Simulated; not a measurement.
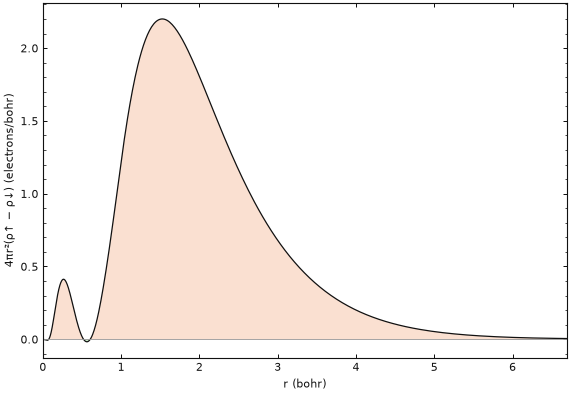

Nb⁺ (Z = 41, 40 electrons); electrons: [Kr] 4d4 (high spin). Method: scalar-relativistic Kohn-Sham, r2SCAN, spin-polarised, spherical densities, finite nucleus; computed with the in-house radial solver.

The plot shows the radial spin density.

Question: Describe it and give its main numbers.

Answer: The curve integrates to 4 unpaired electrons, held by 4d (+4). Its largest value, 2.20 electrons/bohr, lies near r = 1.5 bohr. Regions of the opposite sign are negligible.

Cost: the run behind this needed 0.23 s on one thread (processor not recorded).
